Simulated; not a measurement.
# Cu(CNMe)F (C2H3CuFN): single points with varied inputs

Aim: run Cu(CNMe)F (C2H3CuFN) under a spread of inputs, and see what each costs and gives.

The runs use an electronic-structure code, Gaussian basis; the settings change from run to run.

## Step 1: The relaxed structure

An earlier PBE-D4/def2-SVP relaxation fixed the geometry.

8 atoms, charge 0, spin multiplicity 1.

Atoms are counted from 1 here; the program's logs count them from 0.

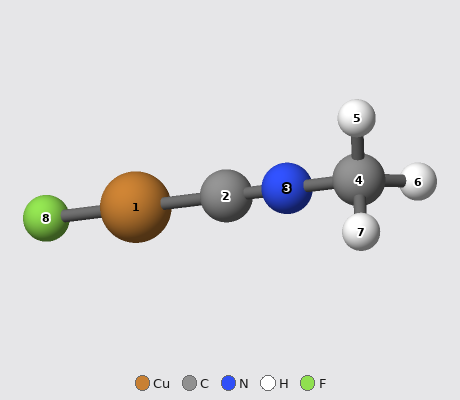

The geometry (copper orange, carbon grey, nitrogen blue, hydrogen white, fluorine green); atoms are numbered from 1 in the order of the file.

## Step 2: B97/def2-mTZVP

Contents of in.yaml:

```yaml
crystal:
  periodic: [false, false, false]
  atoms:
    - {symbol: Cu, position_ang: [-0.007887, 0.013475, -2.700803]}
    - {symbol: C, position_ang: [-0.002086, 0.005848, -0.926478]}
    - {symbol: N, position_ang: [0.005552, -0.002926, 0.257743]}
    - {symbol: C, position_ang: [0.004444, -0.007858, 1.665462]}
    - {symbol: H, position_ang: [0.289697, 0.990802, 2.055971]}
    - {symbol: H, position_ang: [0.727457, -0.756393, 2.050300]}
    - {symbol: H, position_ang: [-1.004686, -0.262110, 2.050450]}
    - {symbol: F, position_ang: [-0.012491, 0.019173, -4.452645]}
basis:
  gaussian: {orbitals: def2-mTZVP}
hamiltonian: {xc: {name: B97}}
scf: {omitted_lower_state_checks: [starts]}
output: {forces: true}
```

Started as:

```bash
dft run in.yaml --threads 4 --pin off --events-out ev --progress --plain --max-ram 3916MiB
```

Log, cut to the lines that bear on the results:

```text
Functional definition: B97
  name "B97"
  cite "Becke, J. Chem. Phys. 107, 8554 (1997) doi:10.1063/1.475007"
[...]
      + integral(e_c_pw_opposite_spin*poly(b97_u_opposite, cos0, cos1, cos2))
[...]
1127 factors; integrals over basis functions are off by at most 1.1e-3 eV
[...]
mean field -50968.80179471 eV, -1873.0689180607 hartree, gradient 7.6e-5 eV, S^2 0.000000; 0 other end points of the search recorded, 0 dependent functions left out
[...]
reference -50968.80182950 eV, -1873.0689193395 hartree; 30, 30 occupied and 88, 88 virtual orbitals, 1127 factors
Total energy: -50968.80182950 eV, -1873.0689193395 hartree
Atom 0 at    -0.007887     0.013475    -2.700803 Å, force    -0.002190     0.002768    -0.267483 eV/Å
Atom 1 at    -0.002086     0.005848    -0.926478 Å, force     0.023481    -0.024177     2.601825 eV/Å
Atom 2 at     0.005552    -0.002926     0.257743 Å, force    -0.024130     0.022506    -2.101560 eV/Å
Atom 3 at     0.004444    -0.007858     1.665462 Å, force     0.003747    -0.005595     0.939608 eV/Å
Atom 4 at     0.289697     0.990802     2.055971 Å, force    -0.132942    -0.464825    -0.243930 eV/Å
Atom 5 at     0.727457    -0.756393     2.050300 Å, force    -0.336609     0.348701    -0.241273 eV/Å
Atom 6 at    -1.004686    -0.262110     2.050450 Å, force     0.470074     0.118755    -0.241233 eV/Å
Atom 7 at    -0.012491     0.019173    -4.452645 Å, force    -0.001432     0.001867    -0.445954 eV/Å
Dipole moment:     0.004224    -0.007680     1.958749 e Å
Checks for a lower state left out: starts
```

Wall time 3.6 s (4 threads of Arm Neoverse V1, shared host).

Largest force 2.602 eV/Å, dipole 9.41 D.

## Step 3: CCSD(T)/def2-SVP

Options: unrestricted orbitals, 1 DIIS vectors.

in.yaml: that of step 2 with these lines changed.

```diff
@@ -12,5 +12,5 @@
 basis:
-  gaussian: {orbitals: def2-mTZVP}
-hamiltonian: {xc: {name: B97}}
-scf: {omitted_lower_state_checks: [starts]}
-output: {forces: true}
+  gaussian: {orbitals: def2-SVP}
+magnetization: {spin_polarized: true, initial_magnetization: 0}
+hamiltonian: {xc: {name: HF}}
+correlation: {method: ccsd_t, diis_vectors: 1}
```

Same command.

Log, cut to the lines that bear on the results:

```text
Functional definition: HF
  name "HF"
  cite "Fock, Z. Phys. 61, 126 (1930) doi:10.1007/BF01340294"
  parent pbe
[...]
1072 factors; integrals over basis functions are off by at most 9.8e-4 eV
[...]
mean field -50882.07523740 eV, -1869.8817758650 hartree, gradient 1.2e-6 eV, S^2 0.000000; 2 other end points of the search recorded, 0 dependent functions left out
9 core orbitals not correlated: weight in the atoms' cores, before any rotation towards them, 1.000 or more for the frozen orbitals, at most 0.000 for the correlated occupied ones
reference -50882.07523740 eV, -1869.8817758650 hartree; 21, 21 occupied and 72, 72 virtual orbitals, 1072 factors
second order -28.27720554 eV of doubles, -0.00000000 eV of singles
cycle   1  -25.49444714 eV  change     2.8e0 eV  update   2.8e-1
[...]
cycle  20  -27.35184357 eV  change    3.2e-5 eV  update   2.8e-5
perturbative correction -1.13926616 eV, -0.0418672593 hartree
Total energy: -50910.56634714 eV, -1870.9288048360 hartree
```

Wall time 44 s (4 threads of Arm Neoverse V1, shared host); peak memory 1 GiB.

⟨S²⟩ 0.000, T1 0.027.

## Step 4: revPBE/def2-mTZVPP

Set apart from the defaults: charge +1, multiplicity 2, atoms shaken by 0.15 Å, a grid of angular degree 47, a point charge of 0.50 e beside it, D3(BJ) dispersion.

Contents of in.yaml:

```yaml
crystal:
  periodic: [false, false, false]
  atoms:
    - {symbol: Cu, position_ang: [-0.065528, 0.047255, -2.766789]}
    - {symbol: C, position_ang: [0.111040, 0.157680, -0.929516]}
    - {symbol: N, position_ang: [0.061988, -0.084371, 0.320111]}
    - {symbol: C, position_ang: [-0.261019, -0.155920, 1.873266]}
    - {symbol: H, position_ang: [0.339389, 0.769267, 2.175377]}
    - {symbol: H, position_ang: [0.577564, -0.681917, 2.174380]}
    - {symbol: H, position_ang: [-0.980089, -0.078573, 2.072185]}
    - {symbol: F, position_ang: [-0.261189, -0.181692, -4.403087]}
basis:
  gaussian: {orbitals: def2-mTZVPP, final_grid: {core_spheres: 20, valence_spheres: 16, degree: 47}, point_charges: [{charge: 0.50, position_ang: [5.228, 0.559, -0.762]}]}
total_charge: 1
magnetization: {spin_polarized: true, initial_magnetization: 1}
hamiltonian: {xc: {name: revPBE}, dispersion: d3bj}
scf: {omitted_lower_state_checks: [starts]}
output: {forces: true}
```

The command is unchanged.

Log, cut to the lines that bear on the results:

```text
Functional definition: revPBE
  name "revPBE"
  cite "Zhang & Yang, Phys. Rev. Lett. 80, 890 (1998) doi:10.1103/PhysRevLett.80.890"
  cite "Perdew, Burke & Ernzerhof, Phys. Rev. Lett. 77, 3865 (1996) doi:10.1103/PhysRevLett.77.3865"
[...]
1227 factors; their error is unknown
[...]
mean field -50952.93191258 eV, -1872.4857106496 hartree, gradient 6.0e-6 eV, S^2 0.751138; 0 other end points of the search recorded, 0 dependent functions left out
[...]
reference -50952.93196918 eV, -1872.4857127297 hartree; 30, 29 occupied and 104, 105 virtual orbitals, 1227 factors
Total energy: -50953.25324320 eV, -1872.4975193319 hartree
Atom 0 at    -0.065528     0.047255    -2.766789 Å, force     0.161216     0.352087     1.172573 eV/Å
Atom 1 at     0.111040     0.157680    -0.929516 Å, force    -0.504082    -1.873472     9.150958 eV/Å
Atom 2 at     0.061988    -0.084371     0.320111 Å, force    -1.005603     1.593385    -5.977418 eV/Å
Atom 3 at    -0.261019    -0.155920     1.873266 Å, force    35.484237     0.733773   -12.124435 eV/Å
Atom 4 at     0.339389     0.769267     2.175377 Å, force    -1.241316     0.153555    -0.261281 eV/Å
Atom 5 at     0.577564    -0.681917     2.174380 Å, force     0.588160    -2.997342     1.255863 eV/Å
Atom 6 at    -0.980089    -0.078573     2.072185 Å, force   -33.460697     2.308891     8.831703 eV/Å
Atom 7 at    -0.261189    -0.181692    -4.403087 Å, force    -0.219810    -0.288918    -2.044624 eV/Å
Dipole moment:     0.013271     0.119638     1.498471 e Å
Checks for a lower state left out: starts
```

Wall time 10 s (4 threads of Arm Neoverse V1, shared host).

Largest force 37.506 eV/Å, ⟨S²⟩ 0.751.

## Step 5: SPW92/6-31G

Set apart from the defaults: unrestricted orbitals, a point charge of 1.00 e beside it.

Contents of in.yaml:

```yaml
crystal:
  periodic: [false, false, false]
  atoms:
    - {symbol: Cu, position_ang: [-0.007887, 0.013475, -2.700803]}
    - {symbol: C, position_ang: [-0.002086, 0.005848, -0.926478]}
    - {symbol: N, position_ang: [0.005552, -0.002926, 0.257743]}
    - {symbol: C, position_ang: [0.004444, -0.007858, 1.665462]}
    - {symbol: H, position_ang: [0.289697, 0.990802, 2.055971]}
    - {symbol: H, position_ang: [0.727457, -0.756393, 2.050300]}
    - {symbol: H, position_ang: [-1.004686, -0.262110, 2.050450]}
    - {symbol: F, position_ang: [-0.012491, 0.019173, -4.452645]}
basis:
  gaussian: {orbitals: 6-31G, point_charges: [{charge: 1.00, position_ang: [3.364, 0.160, -0.907]}]}
magnetization: {spin_polarized: true, initial_magnetization: 0}
hamiltonian: {xc: {name: SPW92}}
scf: {omitted_lower_state_checks: [starts]}
```

Launched as before.

Log:

```text
Functional definition: SPW92
  name "SPW92"
  cite "Dirac, Proc. Camb. Phil. Soc. 26, 376 (1930) doi:10.1017/S0305004100016108"
  cite "Slater, Phys. Rev. 81, 385 (1951) doi:10.1103/PhysRev.81.385"
  cite "Perdew & Wang, Phys. Rev. B 45, 13244 (1992) doi:10.1103/PhysRevB.45.13244"
  exchange = slater_x
  correlation = pw_c
these checks for a lower state are left out or cut short: starts
845 factors; integrals over basis functions are off by at most 3.0e-4 eV
mean field evaluation 1: about -50830.7676 eV, gradient 4.0e1 eV
mean field evaluation 2: about -50771.4211 eV, gradient 1.4e2 eV
mean field evaluation 4: about -50828.9518 eV, gradient 5.7e1 eV
mean field evaluation 8: about -50837.5713 eV, gradient 2.0e-1 eV
mean field evaluation 16: about -50837.5594 eV, gradient 1.2e-3 eV
mean field -50837.55939952 eV, -1868.2458489969 hartree, gradient 7.4e-5 eV, S^2 0.000000; 0 other end points of the search recorded, 0 dependent functions left out
reference -50837.55944105 eV, -1868.2458505230 hartree; 30, 30 occupied and 41, 41 virtual orbitals, 845 factors
Total energy: -50837.55944105 eV, -1868.2458505230 hartree
Checks for a lower state left out: starts
```

Run time: 0.65 s. Hardware: 4 threads of Arm Neoverse V1, shared host.

⟨S²⟩ 0.000.

## Step 6: All runs side by side

```csv
level,charge,multiplicity,geometry,functions,energy (eV),time
B97/def2-mTZVP,0,1,relaxed,118,-50968.802,3.6 s
CCSD(T)/def2-SVP,0,1,relaxed,102,-50910.566,44 s
revPBE/def2-mTZVPP,1,2,"shaken, point charge",134,-50953.253,10 s
SPW92/6-31G,0,1,"relaxed, point charge",71,-50837.559,0.65 s
```

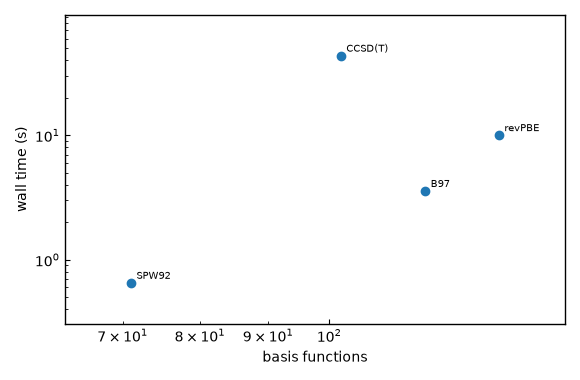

Wall time against the number of basis functions (shared host).

## Step 7: Outcome

```
                                         quantity                   value
                                             runs                       4
                                         quickest     SPW92/6-31G, 0.65 s
                                          slowest  CCSD(T)/def2-SVP, 44 s
spread of total energies, same state and geometry                 58.2 eV
```

CCSD(T)/def2-SVP took 67 times as long as SPW92/6-31G. The jobs differ in tasks and options as well as level. The totals spread over 58 eV; they can't be compared across methods or bases. At the PBE-D4/def2-SVP geometry and in the same state, the sound runs without point charges leave forces up to 2.60 eV/Å (B97/def2-mTZVP).
